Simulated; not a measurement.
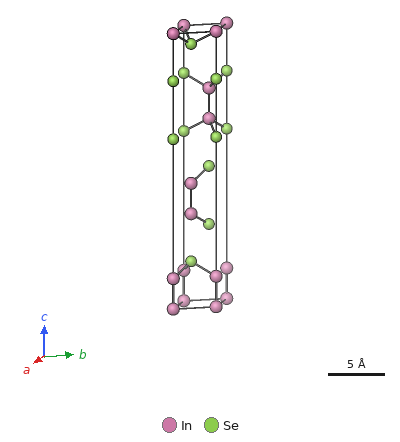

**Figure 1.** The structure as given in the input (ball-and-stick view of the cell 3 times as large as that of the calculation, set on its symmetry axes, seen slightly off an axis). An atom can appear more than once, as a periodic image.

# Molecular dynamics, with input and output: InSe (part 1 of 2)

The run: molecular dynamics of InSe (R3m, 4 atoms in the cell). Method and program: DFT, r2SCAN, plane waves, PAW, no spin polarisation.

The structure derives from an entry of the Crystallography Open Database. The geometry comes from this level: r2scan-rvv10. It belongs to a series of runs on one base structure; here: NVT, Nosé–Hoover thermostat at 800 K.

### Input
```yaml
crystal:
  lattice:
    - [2.0105578949, 1.1607961418, 8.4106659994]
    - [-2.0105578949, 1.1607961418, 8.4106659994]
    - [0.0, -2.3215922836, 8.4106659994]
  atoms:
    - { symbol: In, position: [0.0004771579, 0.0004771579, 0.0004771579] }
    - { symbol: In, position: [0.1108703957, 0.1108703957, 0.1108703957] }
    - { symbol: Se, position: [0.6169580853, 0.6169580853, 0.6169580853] }
    - { symbol: Se, position: [0.8276943611, 0.8276943611, 0.8276943611] }
kpoints:
  mp_grid: { grid: [4, 4, 4] }
hamiltonian:
  xc: r2scan
scf:
  occupations: { method: fermi_dirac, width: 0.069 }
md:
  ensemble: nvt_nose_hoover
  temperature: 800
  timestep: 1.5
  n_steps: 30
  initial_velocities: maxwell_boltzmann
  seed: 4463
```

Launched with:
```bash
dft run input.yaml --threads 4 --pin off --max-ram 3686MiB --backend cpu --events-out ev --progress --plain --runs-dir out
```

### Output
```
Warning: md: disabling space-group detection — thermal motion breaks the input geometry's symmetry, so no spatial operation reduces the k-mesh or symmetrises the density; time reversal is kept, so that k and −k are solved as one point where they differ and the mesh holds both, and exact exchange and, on two spinor components, a DFT+U term hold to it where the run has them: on two components no moment then forms, and a state that bears one, which a typed moment (crystal.atoms[].spin; refused beside efield: under a hybrid functional) reaches, can lie lower, under hf by electronvolts; crystal.symmetry.detect: false (a key that needs symmetry detection or time reversal refuses this as the deck is read) with time_reversal: false beside it drops time reversal too
basis.fft_grid_basis auto: the FFT boxes are laid along the combinations [[1, 0, -1], [0, 1, -1], [0, 0, 1]] of the cell's own vectors, 4.021, 4.021 and 8.725 Å long. The dense box has 30×30×64 points. Along the cell's own vectors, as sized, it would have 64×64×64, 4.55 times as many. Of the 6 symmetry operations that the crystal satisfies within crystal.symmetry.tolerance (time reversal apart; of a slab, those that keep its plane) the dense box along the cell's own vectors carries 6, and the one as laid loses 4 of those. basis.fft_grid_basis: typed keeps the cell's own vectors: state it where this run's energies or levels are differenced outside the engine with another run's, or held beside a run that keeps those vectors.
Engine: dft, aarch64-unknown-linux-gnu
Pseudopotentials: kind: paw
Pseudopotential: In, paw, valence charge 13, recommended cutoff 500 eV (meta_gga), In.paw
Pseudopotential: Se, paw, valence charge 16, recommended cutoff 500 eV (meta_gga), Se.paw
Functional definition: r2SCAN
  parameter k0 = 0.174
  parameter k1 = 0.065
  parameter a1 = 4.9479
  exchange = r2scan_x(k0 = k0, k1 = k1, a1 = a1)
  correlation = r2scan_c
Crystal: 4 atoms, lattice volume = 117.775 Å³
Basis set: ecut = 500 eV, 3001 PW (Γ), FFT grids on a1−a3, a2−a3, a3, exchange–correlation on 120×120×256 points (64 copies of the dense FFT grid, shifted against one another)
Bands: 35, of which v1, the nominal top of the filled ones, is band 29 counted from 1 (28 counted from 0)
Symmetry: 1 space group operations
k-points: 36 of 64 (time reversal used)
Non-local potential: In, projectors of the file, l = 0: 2, l = 1: 2, l = 2: 2, l = 3: 2
Non-local potential: Se, projectors of the file, l = 0: 2, l = 1: 2, l = 2: 3, l = 3: 1
PAW form: soft (Blöchl's): semilocal exchange-correlation on the pseudo side does not see the compensation charge
PAW frozen core: In, regenerated for the run's functional (the file was generated under x = pbe(κ = 0.804, μ = 0.2195149727645171), c = pbe(β = 0.06672455060314922))
PAW frozen core: Se, regenerated for the run's functional (the file was generated under x = pbe(κ = 0.804, μ = 0.2195149727645171), c = pbe(β = 0.06672455060314922))
PAW one-centre angular grid: In, 590 points (default); XC on 289 of its mesh's 2783 points in the sphere
PAW one-centre angular grid: Se, 590 points (default); XC on 160 Gauss nodes
Initial density: superposition of atomic densities (neutral atoms: chi_scale 0, normalization atom), corrected by the library's trained network
Initial wavefunctions: pseudopotential atomic-orbital guess
Functional: x = r2scan, c = r2scan; τ floored in thin density (d = 2e-4 eV/Å³)
SCF iter   1: F=—  HF=-22182.527097 eV  |F-HF|=—  |Δ(HF+E_count)|=         —  Δρ=6.18e-3  dr2=3.95e-2  dr2_τ=1.60e-2  ethr=1.77e-3  ⟨swp⟩=6.6  Hψ=5370  notcnv=0
preconditioner: auto → Resta (q_TF=auto, 2.424 Å⁻¹)  ε∞=3.0  [insulator: Δε(μ)=0.803 eV  Ē_g=14.802 eV  σ=0.069 eV  W_gap=0.99  n_scr=30 (ndim 8)  ℏωp=21.1 eV  f_vac=0.090  D(μ)=0.00/eV (n_scr^D=0)  ε∞_Penn≈3.0]
SCF iter   2: F=—  HF=-22182.538738 eV  |F-HF|=—  |Δ(HF+E_count)|=   1.16e-2  Δρ=2.54e-3  dr2=5.56e-3  dr2_τ=2.78e-4  ethr=6.82e-5  ⟨swp⟩=2.1  Hψ=2461  notcnv=0  defer=27
SCF iter   3: F=—  HF=-22182.539092 eV  |F-HF|=—  |Δ(HF+E_count)|=   3.54e-4  Δρ=7.71e-4  dr2=6.36e-4  dr2_τ=1.97e-5  ethr=9.59e-6  ⟨swp⟩=2.1  Hψ=1889  notcnv=0  defer=27
SCF iter   4: F=—  HF=-22182.539203 eV  |F-HF|=—  |Δ(HF+E_count)|=   1.11e-4  Δρ=1.95e-4  dr2=5.26e-5  dr2_τ=2.15e-6  ethr=1.10e-6  ⟨swp⟩=3.0  Hψ=2277  notcnv=0  defer=27
SCF iter   5: F=—  HF=-22182.539212 eV  |F-HF|=—  |Δ(HF+E_count)|=   9.00e-6  Δρ=5.78e-5  dr2=4.83e-6  dr2_τ=1.24e-7  ethr=9.08e-8  ⟨swp⟩=3.0  Hψ=2284  notcnv=0  defer=27
SCF iter   6: F=—  HF=-22182.539215 eV  |F-HF|=—  |Δ(HF+E_count)|=   2.91e-6  Δρ=1.54e-5  dr2=5.43e-7  dr2_τ=9.24e-9  ethr=8.33e-9  ⟨swp⟩=2.0  Hψ=1863  notcnv=0  defer=27
SCF iter   7: F=—  HF=-22182.539216 eV  |F-HF|=—  |Δ(HF+E_count)|=   2.36e-7  Δρ=4.91e-6  dr2=3.99e-8  dr2_τ=2.22e-9  ethr=9.36e-10  ⟨swp⟩=3.0  Hψ=2196  notcnv=0  defer=27
SCF iter   8: F=-22182.539216 eV  HF=-22182.539216 eV  |F-HF|=7.20e-10  |Δ(HF+E_count)|=   2.68e-8  Δρ=1.69e-6  dr2=3.95e-9  dr2_τ=6.03e-10  ethr=6.90e-12  ⟨swp⟩=5.0  Hψ=4352  notcnv=0
SCF 1 converged in 8 iterations: F = -22182.539216 eV  dr2 = 3.95e-9
  greatest PAW one-centre occupation: 1.000 electrons in one spin orbital (limit 2), on the Se atom at site 3 (counted from 0), in its partial waves of l = 2
md step     0: t =     0.00 fs  T =   800.0 K  F+E_penalty+E_count = -22182.53921554 eV  E_kin = 0.310224 eV  conserved = -22182.22899154 eV  (8 SCF iters)
Initial density: handed on by an earlier stage of this run
Initial wavefunctions: those handed on with the density
iter 1 solved again at ethr=9.16e-7 eV; its pass at ethr=3.10e-3 eV (dr2=5.31e-4 eV) is discarded
SCF iter   1: F=—  HF=-22182.536918 eV  |F-HF|=—  |Δ(HF+E_count)|=         —  Δρ=6.80e-4  dr2=5.19e-4  dr2_τ=1.90e-3  ethr=9.16e-7  ⟨swp⟩=3.1  Hψ=6407  notcnv=0
automatic band count: iteration 1 solves 33 bands in place of 35: the levels show a gap, and the empty bands left out lie too high to hold charge; the band table lists the bands solved (type scf.n_extra_bands for more)
preconditioner: auto → Resta (q_TF=auto, 2.424 Å⁻¹)  ε∞=3.3  [insulator: Δε(μ)=0.835 eV  Ē_g=13.885 eV  σ=0.069 eV  W_gap=1.00  n_scr=30 (ndim 8)  ℏωp=21.1 eV  f_vac=0.091  D(μ)=0.00/eV (n_scr^D=0)  ε∞_Penn≈3.3]
SCF iter   2: F=—  HF=-22182.538408 eV  |F-HF|=—  |Δ(HF+E_count)|=   1.49e-3  Δρ=2.53e-4  dr2=4.93e-5  dr2_τ=5.76e-6  ethr=8.94e-7  ⟨swp⟩=2.0  Hψ=1873  notcnv=0
SCF iter   3: F=—  HF=-22182.538413 eV  |F-HF|=—  |Δ(HF+E_count)|=   5.13e-6  Δρ=1.18e-4  dr2=1.33e-5  dr2_τ=3.45e-7  ethr=8.50e-8  ⟨swp⟩=2.5  Hψ=2069  notcnv=0
SCF iter   4: F=—  HF=-22182.538421 eV  |F-HF|=—  |Δ(HF+E_count)|=   7.49e-6  Δρ=2.18e-5  dr2=8.71e-7  dr2_τ=3.34e-8  ethr=2.30e-8  ⟨swp⟩=3.0  Hψ=2232  notcnv=0
SCF iter   5: F=—  HF=-22182.538423 eV  |F-HF|=—  |Δ(HF+E_count)|=   1.95e-6  Δρ=8.62e-6  dr2=1.27e-7  dr2_τ=5.19e-9  ethr=1.50e-9  ⟨swp⟩=2.0  Hψ=2232  notcnv=0
SCF iter   6: F=—  HF=-22182.538423 eV  |F-HF|=—  |Δ(HF+E_count)|=   1.99e-8  Δρ=2.43e-6  dr2=8.29e-9  dr2_τ=2.14e-10  ethr=2.19e-10  ⟨swp⟩=2.0  Hψ=2160  notcnv=0
SCF iter   7: F=-22182.538423 eV  HF=-22182.538423 eV  |F-HF|=3.67e-10  |Δ(HF+E_count)|=   8.63e-9  Δρ=7.09e-7  dr2=1.02e-9  dr2_τ=4.02e-11  ethr=6.90e-12  ⟨swp⟩=4.6  Hψ=4138  notcnv=0
SCF 2 converged in 7 iterations: F = -22182.538423 eV  dr2 = 1.02e-9
md step     1: t =     1.50 fs  T =   798.0 K  F+E_penalty+E_count = -22182.53842286 eV  E_kin = 0.309434 eV  conserved = -22182.22898915 eV  (7 SCF iters)
[... from here on the SCF iterations and repeated set-up lines of each step are left out, up to the last step ...]
SCF 3 converged in 7 iterations: F = -22182.536289 eV  dr2 = 1.14e-9
md step     2: t =     3.00 fs  T =   792.5 K  F+E_penalty+E_count = -22182.53628940 eV  E_kin = 0.307304 eV  conserved = -22182.22898607 eV  (7 SCF iters)
SCF 4 converged in 7 iterations: F = -22182.532858 eV  dr2 = 1.24e-9
md step     3: t =     4.50 fs  T =   783.6 K  F+E_penalty+E_count = -22182.53285769 eV  E_kin = 0.303878 eV  conserved = -22182.22898225 eV  (7 SCF iters)
SCF 5 converged in 7 iterations: F = -22182.528182 eV  dr2 = 1.28e-9
md step     4: t =     6.00 fs  T =   771.6 K  F+E_penalty+E_count = -22182.52818247 eV  E_kin = 0.299212 eV  conserved = -22182.22897776 eV  (7 SCF iters)
SCF 6 converged in 2 iterations: F = -22182.522330 eV  dr2 = 2.92e-9
md step     5: t =     7.50 fs  T =   756.5 K  F+E_penalty+E_count = -22182.52232981 eV  E_kin = 0.293373 eV  conserved = -22182.22897270 eV  (2 SCF iters)
SCF 7 converged in 3 iterations: F = -22182.515376 eV  dr2 = 8.42e-10
md step     6: t =     9.00 fs  T =   738.7 K  F+E_penalty+E_count = -22182.51537615 eV  E_kin = 0.286442 eV  conserved = -22182.22896718 eV  (3 SCF iters)
SCF 8 converged in 2 iterations: F = -22182.507407 eV  dr2 = 8.35e-10
md step     7: t =    10.50 fs  T =   718.2 K  F+E_penalty+E_count = -22182.50740733 eV  E_kin = 0.278505 eV  conserved = -22182.22896113 eV  (2 SCF iters)
SCF 9 converged in 2 iterations: F = -22182.498518 eV  dr2 = 5.22e-10
md step     8: t =    12.00 fs  T =   695.4 K  F+E_penalty+E_count = -22182.49851767 eV  E_kin = 0.269659 eV  conserved = -22182.22895456 eV  (2 SCF iters)
SCF 10 converged in 2 iterations: F = -22182.488809 eV  dr2 = 2.88e-10
md step     9: t =    13.50 fs  T =   670.5 K  F+E_penalty+E_count = -22182.48880894 eV  E_kin = 0.260009 eV  conserved = -22182.22894757 eV  (2 SCF iters)
SCF 11 converged in 7 iterations: F = -22182.478389 eV  dr2 = 1.14e-9
md step    10: t =    15.00 fs  T =   643.8 K  F+E_penalty+E_count = -22182.47838937 eV  E_kin = 0.249666 eV  conserved = -22182.22894023 eV  (7 SCF iters)
SCF 12 converged in 2 iterations: F = -22182.467373 eV  dr2 = 1.60e-9
md step    11: t =    16.50 fs  T =   615.7 K  F+E_penalty+E_count = -22182.46737260 eV  E_kin = 0.238744 eV  conserved = -22182.22893266 eV  (2 SCF iters)
SCF 13 converged in 3 iterations: F = -22182.455877 eV  dr2 = 6.82e-10
md step    12: t =    18.00 fs  T =   586.3 K  F+E_penalty+E_count = -22182.45587655 eV  E_kin = 0.227364 eV  conserved = -22182.22892494 eV  (3 SCF iters)
SCF 14 converged in 2 iterations: F = -22182.444022 eV  dr2 = 1.14e-9
md step    13: t =    19.50 fs  T =   556.1 K  F+E_penalty+E_count = -22182.44402237 eV  E_kin = 0.215647 eV  conserved = -22182.22891710 eV  (2 SCF iters)
SCF 15 converged in 3 iterations: F = -22182.431933 eV  dr2 = 4.60e-10
md step    14: t =    21.00 fs  T =   525.3 K  F+E_penalty+E_count = -22182.43193317 eV  E_kin = 0.203717 eV  conserved = -22182.22890922 eV  (3 SCF iters)
SCF 16 converged in 2 iterations: F = -22182.419733 eV  dr2 = 9.63e-10
md step    15: t =    22.50 fs  T =   494.3 K  F+E_penalty+E_count = -22182.41973288 eV  E_kin = 0.191699 eV  conserved = -22182.22890140 eV  (2 SCF iters)
SCF 17 converged in 2 iterations: F = -22182.407545 eV  dr2 = 1.30e-9
md step    16: t =    24.00 fs  T =   463.4 K  F+E_penalty+E_count = -22182.40754491 eV  E_kin = 0.179715 eV  conserved = -22182.22889363 eV  (2 SCF iters)
SCF 18 converged in 2 iterations: F = -22182.395491 eV  dr2 = 1.34e-9
md step    17: t =    25.50 fs  T =   432.9 K  F+E_penalty+E_count = -22182.39549095 eV  E_kin = 0.167885 eV  conserved = -22182.22888593 eV  (2 SCF iters)
SCF 19 converged in 2 iterations: F = -22182.383690 eV  dr2 = 7.28e-10
md step    18: t =    27.00 fs  T =   403.1 K  F+E_penalty+E_count = -22182.38368962 eV  E_kin = 0.156328 eV  conserved = -22182.22887848 eV  (2 SCF iters)
SCF 20 converged in 2 iterations: F = -22182.372255 eV  dr2 = 7.05e-10
md step    19: t =    28.50 fs  T =   374.3 K  F+E_penalty+E_count = -22182.37225518 eV  E_kin = 0.145155 eV  conserved = -22182.22887146 eV  (2 SCF iters)
SCF 21 converged in 7 iterations: F = -22182.361296 eV  dr2 = 5.07e-10
md step    20: t =    30.00 fs  T =   346.8 K  F+E_penalty+E_count = -22182.36129625 eV  E_kin = 0.134474 eV  conserved = -22182.22886494 eV  (7 SCF iters)
SCF 22 converged in 2 iterations: F = -22182.350915 eV  dr2 = 3.25e-9
md step    21: t =    31.50 fs  T =   320.8 K  F+E_penalty+E_count = -22182.35091452 eV  E_kin = 0.124383 eV  conserved = -22182.22885886 eV  (2 SCF iters)
SCF 23 converged in 3 iterations: F = -22182.341204 eV  dr2 = 8.80e-10
md step    22: t =    33.00 fs  T =   296.5 K  F+E_penalty+E_count = -22182.34120358 eV  E_kin = 0.114975 eV  conserved = -22182.22885341 eV  (3 SCF iters)
SCF 24 converged in 2 iterations: F = -22182.332248 eV  dr2 = 2.39e-9
md step    23: t =    34.50 fs  T =   274.2 K  F+E_penalty+E_count = -22182.33224778 eV  E_kin = 0.106331 eV  conserved = -22182.22884876 eV  (2 SCF iters)
SCF 25 converged in 3 iterations: F = -22182.324121 eV  dr2 = 2.74e-10
md step    24: t =    36.00 fs  T =   254.1 K  F+E_penalty+E_count = -22182.32412122 eV  E_kin = 0.098524 eV  conserved = -22182.22884482 eV  (3 SCF iters)
SCF 26 converged in 2 iterations: F = -22182.316887 eV  dr2 = 9.90e-10
md step    25: t =    37.50 fs  T =   236.3 K  F+E_penalty+E_count = -22182.31688683 eV  E_kin = 0.091618 eV  conserved = -22182.22884156 eV  (2 SCF iters)
SCF 27 converged in 2 iterations: F = -22182.310596 eV  dr2 = 4.89e-10
md step    26: t =    39.00 fs  T =   220.9 K  F+E_penalty+E_count = -22182.31059560 eV  E_kin = 0.085662 eV  conserved = -22182.22883910 eV  (2 SCF iters)
SCF 28 converged in 2 iterations: F = -22182.305286 eV  dr2 = 4.91e-10
md step    27: t =    40.50 fs  T =   208.1 K  F+E_penalty+E_count = -22182.30528604 eV  E_kin = 0.080695 eV  conserved = -22182.22883752 eV  (2 SCF iters)
SCF 29 converged in 2 iterations: F = -22182.300984 eV  dr2 = 2.70e-10
md step    28: t =    42.00 fs  T =   197.9 K  F+E_penalty+E_count = -22182.30098373 eV  E_kin = 0.076744 eV  conserved = -22182.22883678 eV  (2 SCF iters)
SCF 30 converged in 2 iterations: F = -22182.297701 eV  dr2 = 3.55e-10
md step    29: t =    43.50 fs  T =   190.4 K  F+E_penalty+E_count = -22182.29770111 eV  E_kin = 0.073825 eV  conserved = -22182.22883689 eV  (2 SCF iters)
iter 1 solved again at ethr=2.50e-7 eV; its pass at ethr=3.10e-3 eV (dr2=1.45e-4 eV) is discarded
SCF iter   1: F=—  HF=-22182.295034 eV  |F-HF|=—  |Δ(HF+E_count)|=         —  Δρ=3.05e-4  dr2=1.01e-4  dr2_τ=4.81e-4  ethr=2.50e-7  ⟨swp⟩=3.1  Hψ=6078  notcnv=0
automatic band count: iteration 1 solves 33 bands in place of 35: the levels show a gap, and the empty bands left out lie too high to hold charge; the band table lists the bands solved (type scf.n_extra_bands for more)
preconditioner: auto → Resta (q_TF=auto, 2.424 Å⁻¹)  ε∞=3.3  [insulator: Δε(μ)=0.996 eV  Ē_g=13.892 eV  σ=0.069 eV  W_gap=1.00  n_scr=30 (ndim 8)  ℏωp=21.1 eV  f_vac=0.098  D(μ)=0.00/eV (n_scr^D=0)  ε∞_Penn≈3.3]
SCF iter   2: F=—  HF=-22182.295435 eV  |F-HF|=—  |Δ(HF+E_count)|=   4.01e-4  Δρ=1.16e-4  dr2=9.06e-6  dr2_τ=1.13e-6  ethr=1.74e-7  ⟨swp⟩=2.6  Hψ=1893  notcnv=0
SCF iter   3: F=—  HF=-22182.295434 eV  |F-HF|=—  |Δ(HF+E_count)|=   6.11e-7  Δρ=6.23e-5  dr2=3.00e-6  dr2_τ=6.44e-8  ethr=1.56e-8  ⟨swp⟩=1.2  Hψ=1220  notcnv=0
SCF iter   4: F=—  HF=-22182.295437 eV  |F-HF|=—  |Δ(HF+E_count)|=   3.44e-6  Δρ=9.99e-6  dr2=1.72e-7  dr2_τ=5.87e-9  ethr=5.18e-9  ⟨swp⟩=3.0  Hψ=2232  notcnv=0
SCF iter   5: F=—  HF=-22182.295438 eV  |F-HF|=—  |Δ(HF+E_count)|=   2.81e-8  Δρ=3.49e-6  dr2=2.52e-8  dr2_τ=6.32e-10  ethr=2.97e-10  ⟨swp⟩=2.0  Hψ=2052  notcnv=0
SCF iter   6: F=-22182.295438 eV  HF=-22182.295438 eV  |F-HF|=1.67e-9  |Δ(HF+E_count)|=  3.89e-10  Δρ=1.42e-6  dr2=3.24e-9  dr2_τ=5.50e-11  ethr=6.90e-12  ⟨swp⟩=4.8  Hψ=4394  notcnv=0
SCF 31 converged in 6 iterations: F = -22182.295438 eV  dr2 = 3.24e-9
md step    30: t =    45.00 fs  T =   185.5 K  F+E_penalty+E_count = -22182.29543751 eV  E_kin = 0.071940 eV  conserved = -22182.22883789 eV  (6 SCF iters)
iter 1 solved again at ethr=5.59e-12 eV; its pass at ethr=3.10e-3 eV (dr2=3.24e-9 eV) is discarded
SCF iter   1: F=—  HF=-22182.295438 eV  |F-HF|=—  |Δ(HF+E_count)|=         —  Δρ=1.42e-6  dr2=3.24e-9  dr2_τ=5.50e-11  ethr=5.59e-12  ⟨swp⟩=2.0  Hψ=5207  notcnv=0
preconditioner: auto → Resta (q_TF=auto, 2.424 Å⁻¹)  ε∞=3.0  [insulator: Δε(μ)=0.995 eV  Ē_g=14.779 eV  σ=0.069 eV  W_gap=1.00  n_scr=30 (ndim 8)  ℏωp=21.1 eV  f_vac=0.097  D(μ)=0.00/eV (n_scr^D=0)  ε∞_Penn≈3.0]
SCF iter   2: F=-22182.295438 eV  HF=-22182.295438 eV  |F-HF|=9.82e-10  |Δ(HF+E_count)|=   1.40e-9  Δρ=8.91e-7  dr2=1.13e-9  dr2_τ=2.45e-11  ethr=5.59e-12  ⟨swp⟩=4.0  Hψ=3739  notcnv=0
SCF 32 converged in 2 iterations: F = -22182.295438 eV  dr2 = 1.13e-9
```

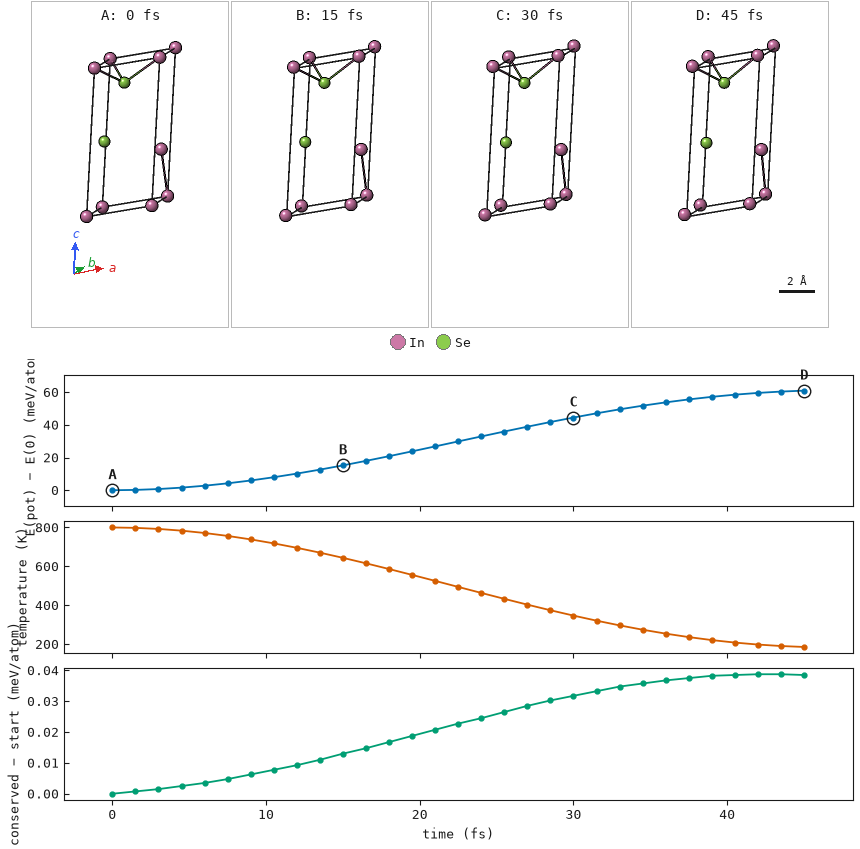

**Figure 2.** Frames of the molecular dynamics (ball-and-stick, reduced simulation cell, seen slightly off an axis) above the curves, on which the letters mark them. The trajectory kept here has 31 frames over 45 fs. The temperature starts at 800 K, ranges from 186 to 800 K and averages 306 K over the second half. The potential energy ends 60.9 meV/atom above its first value. The conserved quantity stays within 0.039 meV/atom. With the common drift removed, the root-mean-square displacement is 0.13 Å.

Cost: the r2SCAN dynamics run behind this (4 atoms in its input) took 2.4 min (wall time) on 4 threads of Arm Neoverse V2, with a peak memory of 0.74 GiB. The host was shared, so the time is rough. The program was a development build.
